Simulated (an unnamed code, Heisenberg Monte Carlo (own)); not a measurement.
# BaMn2P2: the spin model worked by hand

Task: from a short table of exchange couplings for BaMn2P2, derive the molecular field and what follows from it.

Calculated with the unnamed code; PBEsol; plane-wave spin-polarised DFT, collinear, PAW, exchange couplings from one run's states; PAW set soft_1.

**Measured values to reproduce.**

For BaMn2P2, ThCr2Si2-type tetragonal (Sn-flux-grown single crystal), “BaMn2P2: Highest magnetic ordering temperature 122-pnictide compound” (2024, arxiv:2402.06432) gives, by anisotropic magnetic susceptibility: ordering temperature (Neel temperature) 795 ± 15 K.

In doubt: couplings from runs with rigid moments are approximate, which bears on exchange couplings and what follows from them.

### Step 1. The starting structure

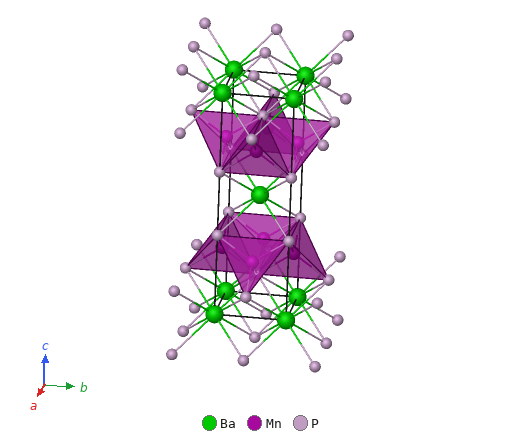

The cell as given, slightly off an axis (barium green, manganese purple, phosphorus pink). This picture shows the conventional cell, with its axes. Some periodic images of atoms are drawn too.

As a file:

```cif
data_structure
_symmetry_space_group_name_H-M 'I4/mmm'
_symmetry_Int_Tables_number 139
_cell_length_a 4.0370
_cell_length_b 4.0370
_cell_length_c 13.0610
_cell_angle_alpha 90.000
_cell_angle_beta 90.000
_cell_angle_gamma 90.000
_cell_volume 212.86
loop_
_atom_site_label
_atom_site_type_symbol
_atom_site_symmetry_multiplicity
_atom_site_Wyckoff_symbol
_atom_site_fract_x
_atom_site_fract_y
_atom_site_fract_z
_atom_site_occupancy
Ba1 Ba 2 a 0.00000 0.00000 0.00000 1
Mn1 Mn 4 d 0.00000 0.50000 0.25000 1
P1 P 4 e 0.00000 0.00000 0.35700 1
```

### Step 2. The couplings

Input file input.yaml:

```yaml
crystal:
  lattice:
    - [-2.0185, 2.0185, 6.5305]
    - [2.0185, -2.0185, 6.5305]
    - [2.0185, 2.0185, -6.5305]
  atoms:
    - { symbol: Ba, position: [0.0, 0.0, 0.0] }
    - { symbol: Mn, position: [0.75, 0.25, 0.5], spin: 3.2 }
    - { symbol: Mn, position: [0.25, 0.75, 0.5], spin: -3.2 }
    - { symbol: P, position: [0.357, 0.357, 0.0] }
    - { symbol: P, position: [0.643, 0.643, 0.0] }
magnetization:
  spin_polarized: true
kpoints:
  mp_grid: { grid: [14, 14, 14] }
  band_path:
    path:
      - [0.0, 0.0, 0.0]
      - [0.0, 0.0, 0.5]
      - [0.25, 0.25, 0.25]
      - [0.0, 0.5, 0.0]
      - [0.0, 0.0, 0.0]
      - [0.5, 0.5, -0.5]
      - [0.2738838672, 0.7261161328, -0.2738838672]
    npoints: 11
hamiltonian:
  xc: pbesol
  pseudopotentials: { kind: paw, paw: { folder: soft_1 }, xc_functional: pbe }
scf:
  occupations: { method: fermi_dirac, width: 0.1 }
  lower_state_search: "off"
output:
  write_bands: true
  eigenstates:
    nscf_kmesh: { grid: [14, 14, 14] }
    top_band: c50
    exchange_couplings: { magnetic: [{ species: Mn }] }
checkpoint:
  read: ground.run
```

The run is started by

```bash
> dft run input.yaml --threads 4 --pin off --max-ram 8192MiB --backend cpu --events-out ev --progress --plain --runs-dir out
```

Numbers of over 12 decimals in the logs are rounded to 6 here.

The log of the run:

```text
[...]
k-point 0 ↑: bands = [... 21 lower, 8.0414, 10.0697, 10.0697, 10.2108, 10.5305, 10.6265, 11.5708, 12.1632, ... 5 higher]
  k-point 1 ↑: bands = [... 21 lower, 8.0962, 9.8112, 9.8920, 10.1937, 10.5979, 10.7935, 11.5598, 12.2333, ... 5 higher]
  k-point 2 ↑: bands = [... 21 lower, 8.1433, 9.4046, 9.5880, 10.0733, 10.6296, 11.0291, 11.5555, 11.9348, ... 5 higher]
  k-point 243 ↓: bands = [... 21 lower, 8.4803, 8.9613, 10.1317, 10.1317, 10.4258, 10.5059, 11.5739, 11.8376, ... 5 higher]
[key lines of the parts left out:]
SCF converged after 3 iterations
Magnetization: -0.0000 μB (25.0000 up, 25.0000 down)
Free energy (F): -15083.925247 eV
Fermi energy:    10.236713 eV
```

Elapsed: 2.2 min, on 4 threads of Intel Xeon Platinum 8488C (Sapphire Rapids), shared host; peak memory 2.3 GiB; 8.7 min of CPU time.

No rotation is typed; constrained moments failed or did not fit here, and the run fell back to rigid ones.

This run about the antiferromagnetic state, at rigid moments, gave the couplings below. The convention is E = −Σ J_ij e_i·e_j over ordered pairs of unit vectors, so every pair counts twice and J > 0 favours parallel moments. The Mn atoms that carry the moments see the same couplings, so one of them stands for all; s is +1 for neighbours whose moment is parallel in this state and −1 for opposed ones.

```tsv
distance (Å)	neighbours z	s	J (meV)
2.85	4	-1	-48.1
4.04	4	+1	-19.4
5.71	4	+1	4.4
6.38	8	-1	1.98
6.53	2	-1	-3.24
7.13	8	+1	0.441
7.68	4	-1	0.586
7.68	4	-1	-0.737
8.07	4	+1	1.64
8.56	4	-1	0.643
8.67	8	-1	0.379
9.03	8	+1	0.193
9.13	16	+1	0.143
10.29	8	-1	0.491
```

Shells beyond 10.29 Å are left out: from this cut on the running sum stays, over the next shells, within 2.5 % of the sum out to 11.4 Å, so closeness to the program's value is partly built in; the exercise shows the formula.

### Step 3. Mean-field temperature

In mean field each spin sees h = 2 J₀ m along its own direction, with J₀ = Σ z s J (the 2 comes from counting each pair twice). For classical unit spins m = coth x − 1/x with x = h/k_BT, which is x/3 for small x, so order sets in at k_BT = 2 J₀/3.

| distance (Å) | z × s × J | term (meV) | running J₀ (meV) | 2 J₀/3k_B (K) |
| --- | --- | --- | --- | --- |
| 2.85 | 4 × (-1) × (-48.1) | 192 | 192 | 1489 |
| 4.04 | 4 × (+1) × (-19.4) | -77.6 | 115 | 888 |
| 5.71 | 4 × (+1) × (4.4) | 17.6 | 132 | 1024 |
| 6.38 | 8 × (-1) × (1.98) | -15.8 | 117 | 902 |
| 6.53 | 2 × (-1) × (-3.24) | 6.48 | 123 | 952 |
| 7.13 | 8 × (+1) × (0.441) | 3.53 | 127 | 979 |
| 7.68 | 4 × (-1) × (0.586) | -2.34 | 124 | 961 |
| 7.68 | 4 × (-1) × (-0.737) | 2.95 | 127 | 984 |
| 8.07 | 4 × (+1) × (1.64) | 6.56 | 134 | 1035 |
| 8.56 | 4 × (-1) × (0.643) | -2.57 | 131 | 1015 |
| 8.67 | 8 × (-1) × (0.379) | -3.03 | 128 | 991 |
| 9.03 | 8 × (+1) × (0.193) | 1.54 | 130 | 1003 |
| 9.13 | 16 × (+1) × (0.143) | 2.29 | 132 | 1021 |
| 10.29 | 8 × (-1) × (0.491) | -3.93 | 128 | 991 |

With k_B = 0.08617 meV/K: T = 2 × 128.0 / (3 × 0.08617) = 991 K. The program, summing all shells, gives 997 K.

### Step 4. Energies of other orders

The energy of a collinear order is −Σ z s J a spin, with the signs s of that order. Summed by program over every pair out to 11.4 Å, against the free energies of self-consistent runs at a smearing of 0.1 eV (meV a magnetic atom, above «antiferro +−»; q in fractions of the reciprocal vectors of the smallest cell):

| typed order | from the couplings | self-consistent | largest moment (μB) |
| --- | --- | --- | --- |
| antiferro q=(0,0,1/2) +−+− | 30.9 | 148 | 3.20 |
| antiferro q=(0,1/2,0) +−+− | 144 | 160 | 3.02 |
| ferro ++ | 347 | 306 | 2.28 |

### Step 5. Outcome

| Item | Value |
| --- | --- |
| J₀ from the table | 128 meV |
| mean-field temperature by hand | 991 K |
| mean-field temperature of the program | 997 K |

**Reading.** The table gives J₀ = 128 meV and a mean-field temperature of 991 K, 0.65 % from the program's value. Summed by distance, the neighbours at 2.85 Å support the order most, with 192 meV. The negative terms, 6 of 14, work against the order and lower J₀ by 105 meV together. The couplings miss the energies of the other orders by up to 79 %; leaving out the last 1 Å of pairs moves the sums by up to 1.19 meV. Fluctuations lower the estimate: 338 K by Tyablikov, 421 K by Monte Carlo (own code), smoothed heat-capacity peak and 471 K by its susceptibility peak, against 997 K in mean field. Possible causes of the miss against experiment: rigid moments can miss the size of the couplings.

What this leaves open: The temperatures are classical; quantum spins would order higher, so which level comes nearest to experiment can rest on a cancellation. On simple test lattices, Monte Carlo cells of this size put the heat-capacity peak about 5 % under the transition. In sibling runs with other settings (strain; 6 of 6 at rigid moments) the mean-field temperature, where this order stays the lowest by its couplings, runs from 801 to 1084 K; it is not, or not firmly, in 1 (isotropic strain -4 %). This exercise is set only for crystals whose listed pairs give the program's mean-field value within 4 %, so that agreement is no test of the method. Temperatures are for classical spins of fixed length. Couplings at rigid moments can miss size and sign. The cell is a database entry; whether it is the phase that this substance takes at low temperature was not checked, so the results belong to this structure alone. The program's own search for lower states was off in the run that this rests on.

Calculation against experiment:

```
                quantity  measured  mean field, by hand      Tyablikov  Monte Carlo (own code), smoothed heat-capacity peak  its susceptibility peak
ordering temperature (K)       795        991 (+24.6 %)  338 (-57.5 %)                                        421 (-47.1 %)            471 (-40.7 %)
```

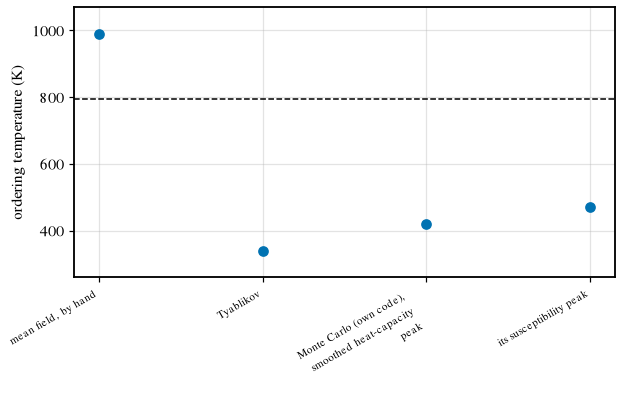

The ordering temperature by level; the dashed line is the measured value.

Measured values from arxiv:2402.06432 (2024).

Verdict: For the ordering temperature, of the levels listed nearest comes mean field, by hand (+24.6 %) and farthest Tyablikov (-57.5 %). No cell relaxation is part of this session.

[Logs and program files are shortened in this print: banners, set-up blocks, solver, clock and traceback lines can be left out without a mark of their own.]

[Logs are printed without paths, hosts, clocks, repeated set-up lines and the standing remarks that a program may print on its own settings, such as how far it seeks lower states.]

[Hosts, paths, dates, database ids (printed as entryN), source tags and the programs' standing remarks are cut or masked in the printed files.]

[Where a cell is said to come from a database of computed structures, the database is the Materials Project.]
